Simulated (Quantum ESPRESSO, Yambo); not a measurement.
**GaAs (F-43m): changed settings of a GW run in Yambo**

A base run on GaAs (F-43m), then changed inputs.

Main program and level: Yambo 5.3.0; PBE and many-body steps on it, plane waves.

**1. Set-up**

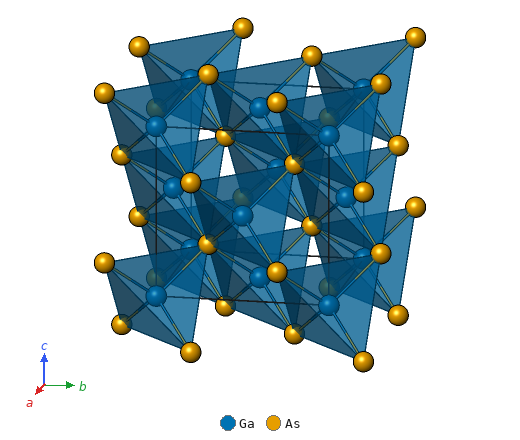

The cell as given, slightly off an axis (gallium blue, arsenic orange). This picture shows the conventional cell, with its axes. Some periodic images of atoms are drawn too.

Coordinates:

```xyz
2
Lattice="0.0000 2.8269 2.8269 2.8269 0.0000 2.8269 2.8269 2.8269 0.0000" Properties=species:S:1:pos:R:3 pbc="T T T"
Ga    0.0000    0.0000    0.0000
As    1.4134    1.4134    1.4134
```

The cell and positions come from the Crystallography Open Database and are kept as given unless a step says otherwise.

**2. Base**

This step: Yambo 5.3.0; G0W0 on PBE, plane waves, norm-conserving pseudopotentials.

Now the one-shot GW correction: screening in the RPA, then the self-energy of the levels asked for.

Contents of gw2.in:

```
HF_and_locXC
gw0
dyson
ppa
em1d
rim_cut
RandQpts= 1000000
RandGvec= 1 RL
EXXRLvcs= 104 Ry
VXCRLvcs= 416 Ry
Chimod= "HARTREE"
% BndsRnXp
 1 | 239 |
%
NGsBlkXp= 17 Ry
% LongDrXp
 1 | 1 | 1 |
%
% GbndRnge
 1 | 239 |
%
DysSolver= "n"
ExtendOut
PPAPntXp= 27.21138 eV
% QPkrange
 1 | 1 | 21 | 24 |
%
```

Run with:

```console
$ OMP_NUM_THREADS=1 mpirun -n 8 yambo -F gw2.in -J gw2 -C gw2 > gw2.log
```

Output:

```text
 Yambo, version 5.3.0

 [02] CORE Variables Setup
 =========================

  [... cell, symmetries and grids as in the set-up ...]

  [02.05] Energies & Occupations
  ==============================

  [X] === General ===
  [X] Electronic Temperature                        :  0.000000  0.000000 [eV K]
  [X] Bosonic    Temperature                        :  0.000000  0.000000 [eV K]
  [X] Finite Temperature mode                       : no
  [X] El. density                                   :  0.97390E+24 [cm-3]
  [X] Fermi Level                                   :  9.827510 [eV]

  [X] === Gaps and Widths ===
  [X] Conduction Band Min                           :  0.518058 [eV]
  [X] Valence Band Max                              :  0.000000 [eV]
  [X] Filled Bands                                  :  22
  [X] Empty Bands                                   :    23   555
  [X] Direct Gap                                    :  0.518058 [eV]
  [X] Direct Gap localized at k                     :  1
  [X] Indirect Gap                                  :  0.518058 [eV]
  [X] Indirect Gap between kpts                     :  1  1
  [X] Last valence band width                       :  3.339194 [eV]
  [X] 1st conduction band width                     :  4.106600 [eV]

 [03] Transferred momenta grid and indexing
 ==========================================

 IBZ Q-points                                      :   8
 BZ  Q-points                                      :   64

 K/Q-points units:
 rlu = crystal or reduced units; cc = cartesian coordinates; iku = interal k-units

 Q [1]          [rlu]:  0.000000  0.000000  0.000000
 Q [2]          [rlu]: -0.91587E-18 -0.91587E-18  0.25000
 Q [3]          [rlu]:  0.18317E-17  0.18317E-17 -0.50000
 Q [4]          [rlu]: -0.26116E-17  0.25000      0.25000
 Q [5]          [rlu]:  0.71282E-16  0.25000      0.50000
 Q [6]          [rlu]:  0.18317E-17  0.25000     -0.25000
 Q [7]          [rlu]:  0.52231E-17 -0.50000     -0.50000
 Q [8]          [rlu]:  0.250000 -0.500000 -0.250000

 [04] Coloumb potential Random Integration (RIM)
 ===============================================

  [04.01] RIM initialization
  ==========================

  * Diagonal components only detected *

  8 x (sBL volume)        :  0.101699 [a.u.]
  sBZ random points       :  1000000
  Points outside the sBZ  :   7987327
  RL volume               :  0.813588 [a.u.]
  Integrated volume       :  0.814879 [a.u.]

  [04.02] RIM integrals
  =====================

  Gamma point sphere radius             :  0.084669 [a.u.]
  Points outside the sphere             :   799513
  [Int_sBZ(q=0) 1/q^2]*(Vol_sBZ)^(-1/3) =:  7.764325
                                 should be <:  7.795600

  Summary of Coulomb integrals for non-metallic bands |Q|[au] RIM/Bare

  Q [1] 0.100000E-4 0.995988 * Q [2] 0.254653 1.066317
  Q [4] 0.294048 1.065091 * Q [6] 0.415847 1.027759
  Q [5] 0.487623 1.020584 * Q [3] 0.509306 1.018268
  Q [7] 0.588096 1.014689 * Q [8] 0.657511 1.011648

 [WARNING] [Xp] User bands 1-239 break level degeneracy

 [05] Dipoles
 ============

  [05.01] Setup: observables and procedures
  =========================================

 [06] Dynamic Dielectric Matrix (PPA)
 ====================================

 [SLK-Inversion]  Pools        :  2
 [SLK-Inversion]  BLACS grid   :  2  2

 [WR./gw2//ndb.pp]---------------------------------------------------------------
  Brillouin Zone Q/K grids (IBZ/BZ)                :    8   64    8   64
  RL vectors                                       :   6567 [WF]
  Coulomb cutoff potential                         : none
  Electronic Temperature                           :  0.000000 [K]
  Bosonic    Temperature                           :  0.000000 [K]
  PPA    diel. fun.  energies                      : Perdew, Burke & Ernzerhof(X)+Perdew, Burke & Ernzerhof(C)
  wavefunctions                                    : Perdew, Burke & Ernzerhof(X)+Perdew, Burke & Ernzerhof(C)
  Global Gauge                                     : length
  X matrix size                                    :   387
  X band range                                     :    1  239
  X e/h energy range                               : -1.000000 -1.000000 [eV]
  X Time ordering                                  : R
  X Hxc Kernel                                     : HARTREE
  X Drude frequency                                :  0.000000  0.000000
  X poles                                          :  100.0000 [o/o]
  RL vectors in the sum                            :   6567
  [r,Vnl] included                                 : yes
  Field direction                                  :  0.577350E-5  0.577350E-5  0.577350E-5
  BZ energy Double Grid                            : no
  BZ energy DbGd points                            : 0
  BZ Q point size factor                           : -1.000000
  X Optical Averaged directions                    : none

 [07] Local Exchange-Correlation + Non-Local Fock
 ================================================

 [VXC] Plane waves :   43655
 [EXS] Plane waves :   5601

 QP @ state[ 1 ] K range:  1  1
 QP @ state[ 1 ] b range:  21  24

 [xc] Functional : Perdew, Burke & Ernzerhof(X)+Perdew, Burke & Ernzerhof(C)
 [xc] LIBXC used to calculate xc functional
  PP Number of Atomic Species                      :  2
  NLCC RL compoments                               :   43655
  PP Number of Atomic Species                      :  2
  NLCC RL compoments                               :   43655

 [xc] E_xc :  -45.46123 [Ha]
      E_xc :  -90.92246 [Ry]

  Local XC kind (lXC) : Perdew, Burke & Ernzerhof(X)+Perdew, Burke & Ernzerhof(C)
  Non-Local XC kind (nlXC) : Hartree-Fock

  Corrections @ K [1] :  [eV]
 <21|nlXC|21> = -15.93724  0.22402E-16 <21|lXC|21> = -14.36257 -0.18882E-15
 <22|nlXC|22> = -15.93715 -0.31082E-17 <22|lXC|22> = -14.36257  0.47204E-16
 <23|nlXC|23> = -10.69830 -0.27111E-17 <23|lXC|23> = -14.69845 -0.11801E-16
 <24|nlXC|24> = -7.088590 -0.20586E-17 <24|lXC|24> = -11.53166  0.18882E-15

 [08] Dyson equation: Newton solver
 ==================================

  [08.01] G0W0 (W PPA)
  ====================

  [  GW  ] Bands range     :    1  239
  [GW/PPA] G damping       :  0.100000 [eV]

  QP @ state[ 1 ] K range:  1  1
  QP @ state[ 1 ] b range:  21  24

   Sc/G bands                                       :    1  239
   Sc/G damping                                     :  0.100000 ev
   Sc bands terminator                              : no
   Sx RL components                                 :   5601

   QP @ state[ 1 ] K range                          :  1  1
   QP @ state[ 1 ] b range                          :  21  24
   GF energies kind                                 : Perdew, Burke & Ernzerhof(X)+Perdew, Burke & Ernzerhof(C)
   GF WF`s kind                                     : Perdew, Burke & Ernzerhof(X)+Perdew, Burke & Ernzerhof(C)
   Xs energies kind                                 : Perdew, Burke & Ernzerhof(X)+Perdew, Burke & Ernzerhof(C)
   Xs WF`s kind                                     : Perdew, Burke & Ernzerhof(X)+Perdew, Burke & Ernzerhof(C)

 [11] Game Over & Game summary
```

Elapsed: 4 min, on 8 MPI ranks of Arm Neoverse V2, shared host; peak memory 4.6 GiB.

This step gave:

| Property | Result |
| --- | --- |
| G0W0 gap on the points computed | 1.134 eV |
| starting gap on the mesh | 0.5181 eV |
| k of the valence top | 0, 0, 0 |
| k of the conduction bottom | 0, 0, 0 |
| least direct G0W0 gap on the computed points | 1.134 eV |
| Z at the valence top | 0.7950 |
| Z at the conduction bottom | 0.7981 |

The gap on the mesh goes from 0.52 eV to 1.13 eV, a correction of +0.62 eV.

**3. Field direction**

Contents of gw6.in:

```
HF_and_locXC
gw0
dyson
ppa
em1d
rim_cut
RandQpts= 1000000
RandGvec= 1 RL
EXXRLvcs= 104 Ry
VXCRLvcs= 416 Ry
Chimod= "HARTREE"
% BndsRnXp
 1 | 239 |
%
NGsBlkXp= 17 Ry
% LongDrXp
 1 | 0 | 0 |
%
% GbndRnge
 1 | 239 |
%
DysSolver= "n"
ExtendOut
PPAPntXp= 27.21138 eV
% QPkrange
 1 | 1 | 21 | 24 |
%
```

Run with:

```console
$ OMP_NUM_THREADS=1 mpirun -n 8 yambo -F gw6.in -J gw6 -C gw6 > gw6.log
```

Output:

```text
 Yambo, version 5.3.0

 [02] CORE Variables Setup
 =========================

  [... cell, symmetries and grids as in the set-up ...]

  [02.05] Energies & Occupations
  ==============================

  [X] === General ===
  [X] Electronic Temperature                        :  0.000000  0.000000 [eV K]
  [X] Bosonic    Temperature                        :  0.000000  0.000000 [eV K]
  [X] Finite Temperature mode                       : no
  [X] El. density                                   :  0.97390E+24 [cm-3]
  [X] Fermi Level                                   :  9.827510 [eV]

  [X] === Gaps and Widths ===
  [X] Conduction Band Min                           :  0.518058 [eV]
  [X] Valence Band Max                              :  0.000000 [eV]
  [X] Filled Bands                                  :  22
  [X] Empty Bands                                   :    23   555
  [X] Direct Gap                                    :  0.518058 [eV]
  [X] Direct Gap localized at k                     :  1
  [X] Indirect Gap                                  :  0.518058 [eV]
  [X] Indirect Gap between kpts                     :  1  1
  [X] Last valence band width                       :  3.339194 [eV]
  [X] 1st conduction band width                     :  4.106600 [eV]

 [03] Transferred momenta grid and indexing
 ==========================================

 IBZ Q-points                                      :   8
 BZ  Q-points                                      :   64

 K/Q-points units:
 rlu = crystal or reduced units; cc = cartesian coordinates; iku = interal k-units

 Q [1]          [rlu]:  0.000000  0.000000  0.000000
 Q [2]          [rlu]: -0.91587E-18 -0.91587E-18  0.25000
 Q [3]          [rlu]:  0.18317E-17  0.18317E-17 -0.50000
[...]
================================================

 [VXC] Plane waves :   43655
 [EXS] Plane waves :   5601

 QP @ state[ 1 ] K range:  1  1
 QP @ state[ 1 ] b range:  21  24

 [xc] Functional : Perdew, Burke & Ernzerhof(X)+Perdew, Burke & Ernzerhof(C)
 [xc] LIBXC used to calculate xc functional
  PP Number of Atomic Species                      :  2
  NLCC RL compoments                               :   43655
  PP Number of Atomic Species                      :  2
  NLCC RL compoments                               :   43655

 [xc] E_xc :  -45.46123 [Ha]
      E_xc :  -90.92246 [Ry]

  Local XC kind (lXC) : Perdew, Burke & Ernzerhof(X)+Perdew, Burke & Ernzerhof(C)
  Non-Local XC kind (nlXC) : Hartree-Fock

  Corrections @ K [1] :  [eV]
 <21|nlXC|21> = -15.93724  0.22402E-16 <21|lXC|21> = -14.36257 -0.18882E-15
 <22|nlXC|22> = -15.93715 -0.31082E-17 <22|lXC|22> = -14.36257  0.47204E-16
 <23|nlXC|23> = -10.69830 -0.27111E-17 <23|lXC|23> = -14.69845 -0.11801E-16
 <24|nlXC|24> = -7.088590 -0.20586E-17 <24|lXC|24> = -11.53166  0.18882E-15

 [08] Dyson equation: Newton solver
 ==================================

  [08.01] G0W0 (W PPA)
  ====================

  [  GW  ] Bands range     :    1  239
  [GW/PPA] G damping       :  0.100000 [eV]

  QP @ state[ 1 ] K range:  1  1
  QP @ state[ 1 ] b range:  21  24

   Sc/G bands                                       :    1  239
   Sc/G damping                                     :  0.100000 ev
   Sc bands terminator                              : no
   Sx RL components                                 :   5601

   QP @ state[ 1 ] K range                          :  1  1
   QP @ state[ 1 ] b range                          :  21  24
   GF energies kind                                 : Perdew, Burke & Ernzerhof(X)+Perdew, Burke & Ernzerhof(C)
   GF WF`s kind                                     : Perdew, Burke & Ernzerhof(X)+Perdew, Burke & Ernzerhof(C)
   Xs energies kind                                 : Perdew, Burke & Ernzerhof(X)+Perdew, Burke & Ernzerhof(C)
   Xs WF`s kind                                     : Perdew, Burke & Ernzerhof(X)+Perdew, Burke & Ernzerhof(C)

 [11] Game Over & Game summary
```

It took 4.1 min on 8 MPI ranks; peak memory 4.6 GiB.

Numbers from this step:

```
G0W0 gap on the points computed              : 1.134 eV
starting gap on the mesh                     : 0.5181 eV
k of the valence top                         : 0, 0, 0
k of the conduction bottom                   : 0, 0, 0
least direct G0W0 gap on the computed points : 1.134 eV
Z at the valence top                         : 0.7950
Z at the conduction bottom                   : 0.7981
```

Against G0W0 in Yambo (4×4×4 mesh, 239 bands, screening to 231.3 eV, Godby-Needs plasmon pole), the gap moves by +0.0001 eV.

**4. A database that isn't there**

gw8.in, as its differences from gw6.in of step 3:

```diff
@@ -16,3 +16,3 @@
 % LongDrXp
- 1 | 0 | 0 |
+ 1 | 1 | 1 |
 %
@@ -27 +27,2 @@
 %
+GfnQPdb= "E < ./none/ndb.QP"
```

Run with:

```console
$ OMP_NUM_THREADS=1 mpirun -n 8 yambo -F gw8.in -J gw8,gw2_W -C gw8 > gw8.log
```

Output:

```text
 Yambo, version 5.3.0

 [02] CORE Variables Setup
 =========================

  [... cell, symmetries and grids as in the set-up ...]

  [02.05] Energies & Occupations
  ==============================

  [X] === General ===
  [X] Electronic Temperature                        :  0.000000  0.000000 [eV K]
  [X] Bosonic    Temperature                        :  0.000000  0.000000 [eV K]
  [X] Finite Temperature mode                       : no
  [X] El. density                                   :  0.97390E+24 [cm-3]
  [X] Fermi Level                                   :  9.827510 [eV]

  [X] === Gaps and Widths ===
  [X] Conduction Band Min                           :  0.518058 [eV]
  [X] Valence Band Max                              :  0.000000 [eV]
  [X] Filled Bands                                  :  22
  [X] Empty Bands                                   :    23   555
  [X] Direct Gap                                    :  0.518058 [eV]
  [X] Direct Gap localized at k                     :  1
  [X] Indirect Gap                                  :  0.518058 [eV]
  [X] Indirect Gap between kpts                     :  1  1
  [X] Last valence band width                       :  3.339194 [eV]
  [X] 1st conduction band width                     :  4.106600 [eV]

 [03] Transferred momenta grid and indexing
 ==========================================

 IBZ Q-points                                      :   8
 BZ  Q-points                                      :   64

 K/Q-points units:
 rlu = crystal or reduced units; cc = cartesian coordinates; iku = interal k-units

 Q [1]          [rlu]:  0.000000  0.000000  0.000000
 Q [2]          [rlu]: -0.91587E-18 -0.91587E-18  0.25000
 Q [3]          [rlu]:  0.18317E-17  0.18317E-17 -0.50000
[...]
Q [7]          [rlu]:  0.52231E-17 -0.50000     -0.50000
 Q [8]          [rlu]:  0.250000 -0.500000 -0.250000

 [04] Coloumb potential Random Integration (RIM)
 ===============================================

 Summary of Coulomb integrals for non-metallic bands |Q|[au] RIM/Bare

 Q [1] 0.100000E-4 0.995988 * Q [2] 0.254653 1.066317
 Q [4] 0.294048 1.065091 * Q [6] 0.415847 1.027759
 Q [5] 0.487623 1.020584 * Q [3] 0.509306 1.018268
 Q [7] 0.588096 1.014689 * Q [8] 0.657511 1.011648

 [WARNING] [Xp] User bands 1-239 break level degeneracy

 [05] External/Internal QP corrections
 =====================================

 [06] Dipoles
 ============

  [06.01] Setup: observables and procedures
  =========================================

 [07] Dynamic Dielectric Matrix (PPA)
 ====================================

   Sc/G bands                                       :    1  239
   Sc/G damping                                     :  0.100000 ev
   Sc bands terminator                              : no
   Sx RL components                                 :   5601

   QP @ state[ 1 ] K range                          :  1  1
   QP @ state[ 1 ] b range                          :  21  24
   GF energies kind                                 : Perdew, Burke & Ernzerhof(X)+Perdew, Burke & Ernzerhof(C)
   GF WF`s kind                                     : Perdew, Burke & Ernzerhof(X)+Perdew, Burke & Ernzerhof(C)
   Xs energies kind                                 : Perdew, Burke & Ernzerhof(X)+Perdew, Burke & Ernzerhof(C)
   Xs WF`s kind                                     : Perdew, Burke & Ernzerhof(X)+Perdew, Burke & Ernzerhof(C)

 [12] Game Over & Game summary
```

Elapsed: 42 s, on 8 MPI ranks; peak memory 4.4 GiB; 5.6 min of CPU time.

The run ended normally, though the input holds a fault or crude settings.

The fault put into this input: a database that isn't there. It printed a gap of 1.13 eV, the value of the sound run: the program fell back on what its files hold, so an unchanged gap is no proof of convergence.

**5. The runs together**

Times are wall times on 8 MPI ranks of Arm Neoverse V2, shared host, good to a factor of about two.

```
            run   mesh  bands  screening cutoff (eV)  DFT gap (eV)  gap on the mesh (eV)  direct (eV)     time
           base  4×4×4    239                  231.3         0.518                 1.134        1.134    4 min
field direction  4×4×4    239                  231.3         0.518                 1.134        1.134  4.1 min
```

**6. Results**

```
base            : 1.134 eV
field direction : 1.134 eV
known limits    : not at the basis limit; no spin-orbit coupling; coarse k mesh
```

Field direction: no change against base (keys changed: LongDrXp). Bands and cutoff are finite, so the gap is not at the basis limit. The miss can reach some tenths of an eV and take either sign; the mesh is an error of its own. In the G0W0 runs levels were corrected at 1 k point alone, so a gap called «on the mesh» is the least over those, and an edge elsewhere would be missed. The 4×4×4 mesh is coarse for this cell, which bears on the long-range parts of exchange and screening. The many-body steps are scalar-relativistic: spin-orbit coupling is not in them.

[Paths, hosts, dates, memory and timing lines, banners, echoed tables and standing remarks are left out of the program output.]

[Logs are printed without paths, hosts, clocks, repeated set-up lines and the standing remarks that a program may print on its own settings, such as how far it seeks lower states.]

[Runs of the session that timed out or met a known fault of the program may be left out.]

[Hosts, paths, dates, database ids (printed as entryN), source tags and the programs' standing remarks are cut or masked in the printed files.]

[This study's Quantum ESPRESSO runs used version 7.5.]
